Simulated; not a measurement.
# Dopants and impurities in BaO

Foreign atoms in BaO (Fm3̄m): Cl on an O site (Cl_O); Br on an O site (Br_O); N on an O site (N_O); P on an O site (P_O); Sb on an O site (Sb_O); C on an O site (C_O). All were run with r²SCAN. Each line is the lowest formation energy of one defect, its slope the charge, its dots the transition levels. Chemical potentials are those of the pure elements.

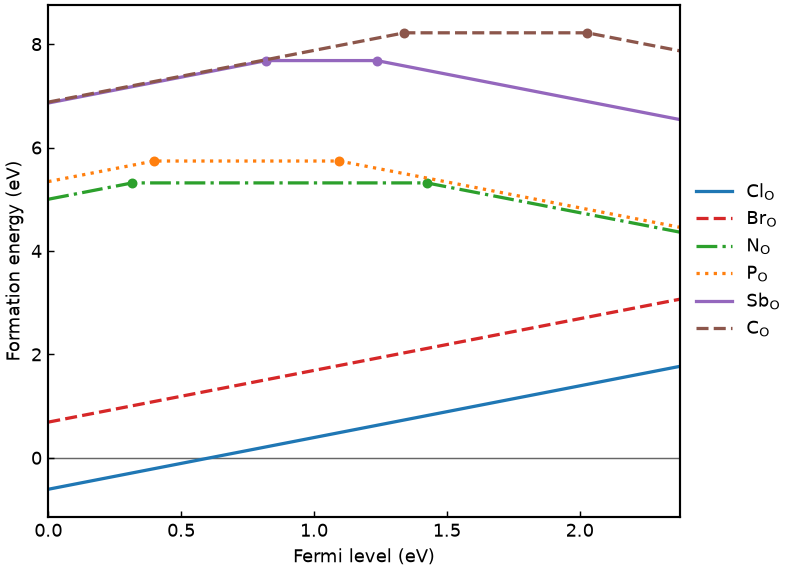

Cl_O and Br_O are donors for every position of the Fermi level in the gap. N_O, P_O, Sb_O and C_O can act either way, depending on the Fermi level.

```
defect  charge states  transition levels above the valence edge (eV)
  Cl_O        +1 to 0                            none, +1 throughout
  Br_O        +1 to 0                            none, +1 throughout
   N_O       +1 to −1                  +1/0 at 0.32 and 0/−1 at 1.42
   P_O       +1 to −1                  +1/0 at 0.40 and 0/−1 at 1.10
  Sb_O       +1 to −1                  +1/0 at 0.82 and 0/−1 at 1.24
   C_O       +1 to −2                  +1/0 at 1.34 and 0/−1 at 2.03
```

Charged states carry finite-size corrections of up to 0.35 eV. The gap is 2.38 eV in r²SCAN, as a rule still less than the measured one. Compounds of the foreign elements can set lower chemical potentials, which raises each defect's energy by an amount of its own and leaves its levels alone; so compare slopes and levels rather than heights.

Unless a measurement is named, the values are calculated.

Measured cost of this study's runs, whether or not they are used above, on shared hosts:

| run | level | formula | atoms | charge | k-mesh | cutoff | hardware | runs | wall time |
| --- | --- | --- | --- | --- | --- | --- | --- | --- | --- |
| relaxation of atoms | r2SCAN | Ba27ClO26 | 54 | -1 to +1 | 1×1×1 | 500 eV | 4 threads of Intel Xeon Platinum 8375C at 2.90GHz (Ice Lake) | 2 | 2.5 to 3.6 min each |
| relaxation of atoms | r2SCAN, spin-polarised | Ba27ClO26 | 54 | -1 to 0 | 1×1×1 | 500 eV | 4 threads of Intel Xeon Platinum 8375C at 2.90GHz (Ice Lake) | 2 | 5.2 to 8.8 min each |
| SCF and bands | r2SCAN | BaO | 2 | 0 | 3×3×3 to 6×6×6 | 500 eV | 4 threads of Intel Xeon Platinum 8375C at 2.90GHz (Ice Lake) | 2 | 1.8 to 2.4 s each |
| SCF, from a saved state | r2SCAN | Ba27ClO26 | 54 | -1 to +1 | 2×2×2 | 500 eV | 4 threads of Intel Xeon Platinum 8375C at 2.90GHz (Ice Lake) | 2 | 2.2 to 2.4 min each |
| SCF, from a saved state | r2SCAN, spin-polarised | Ba27ClO26 | 54 | 0 | 2×2×2 | 500 eV | 4 threads of Intel Xeon Platinum 8375C at 2.90GHz (Ice Lake) | 3 | 6.4 to 7.3 min each |
| SCF and fields at the nuclei, from a saved state | r2SCAN, spin-polarised | Ba27ClO26 | 54 | -1 to 0 | 2×2×2 | 500 eV | 4 threads of Intel Xeon Platinum 8375C at 2.90GHz (Ice Lake) | 2 | 5.3 to 5.6 min each |
| place-levels (post-processing) | r2SCAN | Ba27ClO26 | 54 | 0 | – | – | 4 threads of Intel Xeon Platinum 8375C at 2.90GHz (Ice Lake) | 1 | 0.76 s |
| relaxation of atoms | r2SCAN | various | 54 | -2 to +1 | 1×1×1 | 500 eV | 4 threads of Arm Neoverse V1 | 8 | 2.7 to 7.2 min each |
| relaxation of atoms | r2SCAN, spin-polarised | various | 54 | -2 to +1 | 1×1×1 | 500 eV | 4 threads of Arm Neoverse V1 | 11 | 5.6 to 35 min each |
| SCF and bands | r2SCAN | BaO | 2 | 0 | 3×3×3 to 6×6×6 | 500 eV | 4 threads of Arm Neoverse V1 | 8 | 1.6 to 2.1 s each |
| SCF, from a saved state | r2SCAN | various | 54 | -2 to +1 | 2×2×2 | 500 eV | 4 threads of Arm Neoverse V1 | 13 | 2.9 to 4.7 min each |
| SCF, from a saved state | r2SCAN, spin-polarised | Ba27BrO26; Ba27PO26; Ba27SbO26 | 54 | 0 | 2×2×2 | 500 eV | 4 threads of Arm Neoverse V1 | 9 | 8.3 to 15 min each |
| SCF and fields at the nuclei, from a saved state | r2SCAN, spin-polarised | various | 54 | -2 to +1 | 2×2×2 | 500 eV | 4 threads of Arm Neoverse V1 | 11 | 6.2 to 9.9 min each |
| place-levels (post-processing) | r2SCAN | various | 54 | 0 | – | – | 4 threads of Arm Neoverse V1 | 4 | 0.48 to 0.84 s each |
| relaxation of atoms | r2SCAN | Ba27NO26 | 54 | -1 to +1 | 1×1×1 | 500 eV | 4 threads of Arm Neoverse V2 | 2 | 1.8 to 3 min each |
| relaxation of atoms | r2SCAN, spin-polarised | Ba27NO26 | 54 | 0 to +1 | 1×1×1 | 500 eV | 4 threads of Arm Neoverse V2 | 2 | 8.1 to 9.8 min each |
| SCF and bands | r2SCAN | BaO | 2 | 0 | 3×3×3 to 6×6×6 | 500 eV | 4 threads of Arm Neoverse V2 | 2 | 1.3 to 1.6 s each |
| SCF, from a saved state | r2SCAN | Ba27NO26 | 54 | -1 to +1 | 2×2×2 | 500 eV | 4 threads of Arm Neoverse V2 | 2 | 2.4 to 3.1 min each |
| SCF, from a saved state | r2SCAN, spin-polarised | Ba27NO26 | 54 | 0 | 2×2×2 | 500 eV | 4 threads of Arm Neoverse V2 | 3 | 6.5 to 16 min each |
| SCF and fields at the nuclei, from a saved state | r2SCAN, spin-polarised | Ba27NO26 | 54 | 0 to +1 | 2×2×2 | 500 eV | 4 threads of Arm Neoverse V2 | 2 | 5.3 to 6 min each |
| place-levels (post-processing) | r2SCAN | Ba27NO26 | 54 | 0 | – | – | 4 threads of Arm Neoverse V2 | 1 | 0.36 s |
| SCF | r2SCAN | BaO | 2 to 54 | 0 | 1×1×1 to 9×9×9 | 500 eV | 4 threads of Arm Neoverse V1 | 2 | 2.3 to 17 s each |

Each time is that of one step. Some steps read the files of earlier runs, which need not all be listed here.
